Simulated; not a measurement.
# SiCl (doublet): correlated methods under varied settings at distance Si1–Cl2 = 3.338 Å

Aim: run SiCl (doublet) at one geometry under a spread of methods and options, and see what each costs and gives.

Program: an electronic-structure code, Gaussian basis. Level of theory: the settings change from run to run. These are calculated values, not measurements.

33 further runs of the same task are left out: 2 for a known fault of the program, 28 that didn't finish, 3 set aside as unsound or not needed. Runs told in other sessions of the task aren't counted.

**1. The system**

The geometry derives from a PBE0/def2-TZVP stationary point (not a proven minimum). One bond is set to the value named and the two fragments are kept rigid.

2 atoms, charge 0, spin multiplicity 2.

Atoms are counted from 1 here; the program's logs count them from 0.

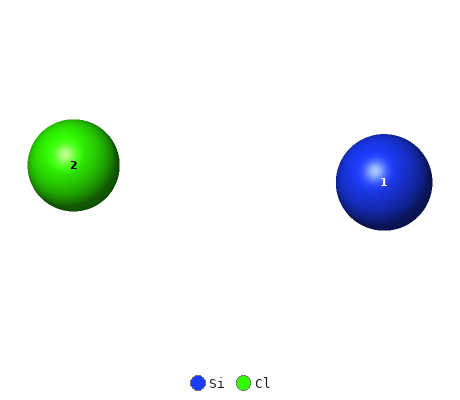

The geometry (silicon blue, chlorine green); atoms are numbered from 1 in the order of the file.

**2. NEVPT4(SD)(3,2)/cc-pVDZ**

in.yaml reads:

```yaml
crystal:
  periodic: [false, false, false]
  atoms:
    - {symbol: Si, position_ang: [0.000000, 0.000000, 0.000000]}
    - {symbol: Cl, position_ang: [0.000000, 0.000000, 3.338000]}
basis:
  gaussian: {orbitals: cc-pVDZ}
magnetization: {spin_polarized: false, initial_magnetization: 1}
correlation: {method: fic_nevpt4_sd, electrons: outside_noble_gas, active_space: {window: {electrons: 3, orbitals: 2}, states: [{multiplicity: 2, weights: [1, 0.5]}]}}
accuracy: high
```

Run with:

```bash
> dft run in.yaml --threads 1 --pin off --events-out ev --progress --plain --max-ram 2393MiB
```

Log:

```text
Functional definition: HF
  name "HF"
  cite "Fock, Z. Phys. 61, 126 (1930) doi:10.1007/BF01340294"
  parent pbe
  exchange = exact_x
  correlation = 0
678 factors; integrals over basis functions are off by at most 3.6e-9 eV
mean field evaluation 1: about -20360.5814 eV, gradient 1.9e1 eV
mean field evaluation 2: about -20360.5829 eV, gradient 1.9e1 eV
mean field evaluation 4: about -20362.2140 eV, gradient 8.6e0 eV
mean field evaluation 8: about -20362.6775 eV, gradient 3.0e-1 eV
mean field evaluation 16: about -20362.6794 eV, gradient 1.3e-8 eV
mean field evaluation 32: about -20361.0280 eV, gradient 1.8e-3 eV
mean field evaluation 64: about -20361.0280 eV, gradient 1.6e-6 eV
mean field evaluation 96: about -20361.7493 eV, gradient 7.0e-1 eV
mean field evaluation 128: about -20361.0277 eV, gradient 2.1e-1 eV
mean field evaluation 160: about -20362.6793 eV, gradient 5.4e-2 eV
mean field -20362.67936635 eV, -748.3146643936 hartree, gradient 2.8e-8 eV, S^2 0.750000; 11 other end points of the search recorded, 0 dependent functions left out
reference -20362.67936635 eV, -748.3146643936 hartree; 16, 15 occupied and 20, 21 virtual orbitals, 678 factors
state -20362.43614924 eV, -748.3057263295 hartree
state -20359.73603593 eV, -748.2064989957 hartree
state -20362.43614924 eV, -748.3057263295 hartree; corrected -20368.85852605 eV, -748.5417443242 hartree
state -20359.73603593 eV, -748.2064989957 hartree; corrected -20366.73574872 eV, -748.4637336960 hartree
Total energy: -20368.15093361 eV, -748.5157407815 hartree
```

Wall time 1.7 s (1 thread of AMD EPYC 9R45, shared host).

From the report: 1 determinant; active occupations (of the averaged states) 1.67, 1.33.

**3. CASSCF(1,4)/6-31G**

in.yaml reads:

```yaml
crystal:
  periodic: [false, false, false]
  atoms:
    - {symbol: Si, position_ang: [0.000000, 0.000000, 0.000000]}
    - {symbol: Cl, position_ang: [0.000000, 0.000000, 3.338000]}
basis:
  gaussian: {orbitals: 6-31G, point_charges: [{charge: 1.00, position_ang: [3.005, -0.002, -0.102]}]}
magnetization: {spin_polarized: false, initial_magnetization: 1}
hamiltonian: {pseudopotentials: {relativity: scalar}}
correlation: {active_space: {window: {electrons: 1, orbitals: 4}, states: [{multiplicity: 2, weights: [1, 0.5]}]}}
output: {forces: true}
```

Same command.

Log:

```text
Functional definition: HF
  name "HF"
  cite "Fock, Z. Phys. 61, 126 (1930) doi:10.1007/BF01340294"
  parent pbe
  exchange = exact_x
  correlation = 0
482 factors; integrals over basis functions are off by at most 3.7e-8 eV
mean field evaluation 1: about -20407.4638 eV, gradient 1.9e1 eV
mean field evaluation 2: about -20407.4643 eV, gradient 1.9e1 eV
mean field evaluation 4: about -20409.5367 eV, gradient 5.3e0 eV
mean field evaluation 8: about -20409.9087 eV, gradient 1.7e-1 eV
mean field evaluation 16: about -20409.9054 eV, gradient 4.7e-1 eV
mean field evaluation 32: about -20408.2522 eV, gradient 3.1e0 eV
mean field evaluation 64: about -20409.2072 eV, gradient 1.5e-4 eV
mean field evaluation 96: about -20410.0894 eV, gradient 2.9e-1 eV
mean field evaluation 128: about -20410.0375 eV, gradient 2.8e-6 eV
mean field -20410.09152525 eV, -750.0570290960 hartree, gradient 1.5e-6 eV, S^2 0.750000; 20 other end points of the search recorded, 0 dependent functions left out
reference -20410.09152525 eV, -750.0570290960 hartree; 16, 15 occupied and 10, 11 virtual orbitals, 482 factors
state -20409.90005407 eV, -750.0499926598 hartree
state -20409.19196683 eV, -750.0239709339 hartree
the calculation of the forces begins
Total energy: -20409.66402499 eV, -750.0413187511 hartree
Relativity: scalar
Atom 0 at     0.000000     0.000000     0.000000 Å, force    -0.434871     0.000289     2.275816 eV/Å
Atom 1 at     0.000000     0.000000     3.338000 Å, force     0.208799    -0.000139    -2.500079 eV/Å
Dipole moment:    -0.296685     0.000197    -1.618075 e Å
```

Wall time 0.75 s (1 thread of AMD EPYC 9R45, shared host).

From the report: 4 determinants; active occupations (of the averaged states) 0.67, 0.33, 0.00, 0.00.

**4. MP2 on UHF/6-31G**

in.yaml reads:

```yaml
crystal:
  periodic: [false, false, false]
  atoms:
    - {symbol: Si, position_ang: [0.000000, 0.000000, 0.000000]}
    - {symbol: Cl, position_ang: [0.000000, 0.000000, 3.338000]}
basis:
  gaussian: {orbitals: 6-31G}
magnetization: {spin_polarized: true, initial_magnetization: 1}
correlation: {method: mp2, electrons: outside_noble_gas}
```

Same command.

Log:

```text
Functional definition: HF
  name "HF"
  cite "Fock, Z. Phys. 61, 126 (1930) doi:10.1007/BF01340294"
  parent pbe
  exchange = exact_x
  correlation = 0
280 factors; integrals over basis functions are off by at most 1.6e-4 eV
mean field evaluation 1: about -20359.4555 eV, gradient 1.3e1 eV
mean field evaluation 2: about -20359.4561 eV, gradient 1.3e1 eV
mean field evaluation 4: about -20361.4455 eV, gradient 1.2e0 eV
mean field evaluation 8: about -20361.4854 eV, gradient 3.0e-1 eV
mean field evaluation 16: about -20361.8289 eV, gradient 1.2e-4 eV
mean field evaluation 32: about -20360.5711 eV, gradient 1.3e-1 eV
mean field evaluation 64: about -20361.5473 eV, gradient 1.3e-4 eV
mean field evaluation 96: about -20360.8066 eV, gradient 4.6e0 eV
mean field evaluation 128: about -20361.3586 eV, gradient 2.7e-6 eV
mean field evaluation 160: about -20361.6998 eV, gradient 2.3e0 eV
mean field evaluation 192: about -20360.6628 eV, gradient 1.6e-1 eV
mean field evaluation 224: about -20360.8281 eV, gradient 1.3e-2 eV
mean field evaluation 256: about -20361.4592 eV, gradient 4.9e-4 eV
mean field -20361.82894860 eV, -748.2834121176 hartree, gradient 1.7e-6 eV, S^2 1.454786; 25 other end points of the search recorded, 0 dependent functions left out
10 core orbitals not correlated: weight in the atoms' cores, before any rotation towards them, 1.000 or more for the frozen orbitals, at most 0.000 for the correlated occupied ones
reference -20361.82894860 eV, -748.2834121176 hartree; 6, 5 occupied and 10, 11 virtual orbitals, 280 factors
second order -1.39056035 eV of doubles, -0.00000000 eV of singles
Total energy: -20363.21950895 eV, -748.3345142679 hartree
```

Wall time 0.66 s (1 thread of AMD EPYC 9R45, shared host).

From the report: ⟨S²⟩ of the determinant 1.455 (pure doublet: 0.75). The determinant of MP2 (⟨S²⟩ 1.45) is far from a pure spin state, so its energy mixes those of several spin states; that is harmless only where they are near-degenerate.

**5. CCSD(T) on UHF/6-31G**

in.yaml: that of step 4 with these lines changed.

```diff
@@ -8,2 +8,3 @@
 magnetization: {spin_polarized: true, initial_magnetization: 1}
-correlation: {method: mp2, electrons: outside_noble_gas}
+correlation: {method: ccsd_t, electrons: all}
+scf: {lower_state_search: off}
```

The command is unchanged.

Log:

```text
Functional definition: HF
  name "HF"
  cite "Fock, Z. Phys. 61, 126 (1930) doi:10.1007/BF01340294"
  parent pbe
  exchange = exact_x
  correlation = 0
these checks for a lower state are left out or cut short: stability, starts, cluster_reference, orbital_swaps, neighbouring_geometries, increment
280 factors; integrals over basis functions are off by at most 1.6e-4 eV
mean field evaluation 1: about -20359.4555 eV, gradient 1.3e1 eV
mean field evaluation 2: about -20359.4561 eV, gradient 1.3e1 eV
mean field evaluation 4: about -20361.4455 eV, gradient 1.2e0 eV
mean field evaluation 8: about -20361.4854 eV, gradient 3.0e-1 eV
mean field evaluation 16: about -20361.8289 eV, gradient 1.2e-4 eV
mean field -20361.82894860 eV, -748.2834121176 hartree, gradient 1.7e-6 eV, S^2 1.454786; 0 other end points of the search recorded, 0 dependent functions left out
reference -20361.82894860 eV, -748.2834121176 hartree; 16, 15 occupied and 10, 11 virtual orbitals, 280 factors
second order -1.56112968 eV of doubles, -0.00000000 eV of singles
cycle   1  -1.83995831 eV  change   -2.8e-1 eV  update   7.8e-2
cycle   2  -2.09526762 eV  change   -2.6e-1 eV  update   5.7e-2
cycle   3  -2.20296820 eV  change   -1.1e-1 eV  update   4.1e-2
cycle   4  -2.28947673 eV  change   -8.7e-2 eV  update   2.5e-2
cycle   5  -2.31956166 eV  change   -3.0e-2 eV  update   1.5e-2
cycle   6  -2.35877021 eV  change   -3.9e-2 eV  update   1.0e-2
cycle   7  -2.37808702 eV  change   -1.9e-2 eV  update   6.3e-3
cycle   8  -2.38704807 eV  change   -9.0e-3 eV  update   3.5e-3
cycle   9  -2.38929331 eV  change   -2.2e-3 eV  update   2.7e-3
cycle  10  -2.39010653 eV  change   -8.1e-4 eV  update   2.0e-3
cycle  11  -2.39155730 eV  change   -1.5e-3 eV  update   8.9e-4
cycle  12  -2.39104752 eV  change    5.1e-4 eV  update   3.4e-4
cycle  13  -2.39102381 eV  change    2.4e-5 eV  update   1.8e-4
cycle  14  -2.39104464 eV  change   -2.1e-5 eV  update   1.3e-4
cycle  15  -2.39105680 eV  change   -1.2e-5 eV  update   8.7e-5
cycle  16  -2.39111520 eV  change   -5.8e-5 eV  update   5.3e-5
cycle  17  -2.39110984 eV  change    5.4e-6 eV  update   2.8e-5
perturbative correction -0.06415172 eV, -0.0023575323 hartree
Total energy: -20364.28421016 eV, -748.3736413158 hartree
Checks for a lower state left out: stability, starts, cluster_reference, orbital_swaps, neighbouring_geometries, increment
```

It took 0.48 s on 1 thread of AMD EPYC 9R45, shared host.

From the report: ⟨S²⟩ of the determinant 1.455 (pure doublet: 0.75); correlation -2.4553 eV; T1 0.059; largest double amplitude 0.19. The determinant of CCSD(T) (⟨S²⟩ 1.45) is far from a pure spin state, so its energy mixes those of several spin states; high orders of coupled cluster remove much of that, low ones don't.

**6. CISD/def2-mTZVP**

in.yaml reads:

```yaml
crystal:
  periodic: [false, false, false]
  atoms:
    - {symbol: Si, position_ang: [0.000000, 0.000000, 0.000000]}
    - {symbol: Cl, position_ang: [0.000000, 0.000000, 3.338000]}
basis:
  gaussian: {orbitals: def2-mTZVP}
magnetization: {spin_polarized: false, initial_magnetization: 1}
correlation: {active_space: {ras: {orbitals: [5, 1, 28], electrons: 11, max_holes: 2, max_particles: 2}, fixed_orbitals: true}}
```

Same command.

Log:

```text
Functional definition: HF
  name "HF"
  cite "Fock, Z. Phys. 61, 126 (1930) doi:10.1007/BF01340294"
  parent pbe
  exchange = exact_x
  correlation = 0
366 factors; integrals over basis functions are off by at most 3.4e-4 eV
mean field evaluation 1: about -20360.6294 eV, gradient 2.0e1 eV
mean field evaluation 2: about -20360.6301 eV, gradient 2.0e1 eV
mean field evaluation 4: about -20362.3505 eV, gradient 8.4e0 eV
mean field evaluation 8: about -20362.7854 eV, gradient 2.8e-1 eV
mean field evaluation 16: about -20361.1646 eV, gradient 4.4e0 eV
mean field evaluation 32: about -20362.7878 eV, gradient 3.6e-1 eV
mean field evaluation 64: about -20361.0155 eV, gradient 3.3e0 eV
mean field evaluation 96: about -20361.1121 eV, gradient 2.2e-3 eV
mean field evaluation 128: about -20360.6292 eV, gradient 2.0e1 eV
mean field -20362.78705713 eV, -748.3186219566 hartree, gradient 1.3e-6 eV, S^2 0.750000; 12 other end points of the search recorded, 0 dependent functions left out
reference -20362.78705713 eV, -748.3186219566 hartree; 16, 15 occupied and 28, 29 virtual orbitals, 366 factors
state -20368.32311930 eV, -748.5220684889 hartree
Total energy: -20368.32311930 eV, -748.5220684889 hartree
```

It took 2 s on 1 thread of AMD EPYC 9R45, shared host.

From the report: 13,906 determinants.

**7. NEVPT4(SD)(3,9)/6-31G**

in.yaml reads:

```yaml
crystal:
  periodic: [false, false, false]
  atoms:
    - {symbol: Si, position_ang: [0.000000, 0.000000, 0.000000]}
    - {symbol: Cl, position_ang: [0.000000, 0.000000, 3.338000]}
basis:
  gaussian: {orbitals: 6-31G}
magnetization: {spin_polarized: false, initial_magnetization: 1}
correlation: {method: fic_nevpt4_sd, electrons: outside_noble_gas, active_space: {window: {electrons: 3, orbitals: 9}, states: [{multiplicity: 2, weights: [1, 1, 1, 1]}, {multiplicity: 4, weights: [1]}]}}
```

Same command.

Log:

```text
Functional definition: HF
  name "HF"
  cite "Fock, Z. Phys. 61, 126 (1930) doi:10.1007/BF01340294"
  parent pbe
  exchange = exact_x
  correlation = 0
482 factors; integrals over basis functions are off by at most 3.7e-8 eV
mean field evaluation 1: about -20359.3912 eV, gradient 1.9e1 eV
mean field evaluation 2: about -20359.3917 eV, gradient 1.9e1 eV
mean field evaluation 4: about -20361.0377 eV, gradient 8.1e0 eV
mean field evaluation 8: about -20361.4712 eV, gradient 2.0e-1 eV
mean field evaluation 16: about -20359.9017 eV, gradient 3.8e0 eV
mean field evaluation 32: about -20359.7623 eV, gradient 3.4e0 eV
mean field evaluation 64: about -20360.9764 eV, gradient 2.1e0 eV
mean field evaluation 96: about -20360.5199 eV, gradient 1.2e1 eV
mean field evaluation 128: about -20360.5083 eV, gradient 5.5e-4 eV
mean field -20361.47205083 eV, -748.2702963666 hartree, gradient 2.2e-6 eV, S^2 0.750000; 12 other end points of the search recorded, 0 dependent functions left out
reference -20361.47205083 eV, -748.2702963666 hartree; 16, 15 occupied and 10, 11 virtual orbitals, 482 factors
state -20362.23777442 eV, -748.2984361896 hartree
state -20362.23777442 eV, -748.2984361896 hartree
state -20361.31051646 eV, -748.2643600878 hartree
state -20360.82584531 eV, -748.2465487517 hartree
state -20362.23777442 eV, -748.2984361896 hartree; corrected -20363.91823810 eV, -748.3601920906 hartree
state -20362.23777442 eV, -748.2984361896 hartree; corrected -20363.91823810 eV, -748.3601920906 hartree
state -20361.31051646 eV, -748.2643600878 hartree; corrected -20362.73780791 eV, -748.3168120815 hartree
state -20360.82584531 eV, -748.2465487517 hartree; corrected -20362.60777587 eV, -748.3120334921 hartree
state -20361.39291416 eV, -748.2673881474 hartree
state -20361.39291416 eV, -748.2673881474 hartree; corrected -20362.81580474 eV, -748.3196784118 hartree
Total energy: -20363.19957294 eV, -748.3337816333 hartree
```

Run time: 5.5 s. Hardware: 1 thread of AMD EPYC 9R45, shared host; peak memory 0.33 GiB.

From the report: 82 determinants; active occupations (of the averaged states) 1.37, 0.62, 0.62, 0.38, 0.00, 0.00, 0.00, 0.00, 0.00.

**8. The runs in one table**

Where basis and cores are those of an earlier FCI/6-31G run (-20364.1676 eV), and the records show the same count of frozen orbitals and kind of state, the miss against it is given; a blank cell means that this couldn't be shown.

```
                                                                            level         correlated  functions  energy (eV)  from FCI (meV)    time
                                 NEVPT4(SD)(3,2)/cc-pVDZ (mean of several states)  outside noble gas         36  -20368.1509                   1.7 s
CASSCF(1,4)/6-31G (mean of several states, beside a point charge, relativity set)                            26  -20409.6640                  0.75 s
                                                                 MP2 on UHF/6-31G  outside noble gas         26  -20363.2195           948.1  0.66 s
                                                             CCSD(T) on UHF/6-31G                all         26  -20364.2842                  0.48 s
                                                                  CISD/def2-mTZVP            valence         44  -20368.3231                     2 s
                                   NEVPT4(SD)(3,9)/6-31G (mean of several states)  outside noble gas         26  -20363.1996                   5.5 s
```

**9. Results**

| quantity | value |
| --- | --- |
| runs | 6 |
| quickest | CCSD(T) on UHF/6-31G, 0.48 s |
| slowest | NEVPT4(SD)(3,9)/6-31G (mean of several states), 5.5 s |

What this shows: Total energies in different bases, with other cores or another treatment of relativity can't be set against each other. NEVPT4(SD)(3,9)/6-31G (mean of several states) took 12 times as long as CCSD(T) on UHF/6-31G; the jobs differ in more than the method.
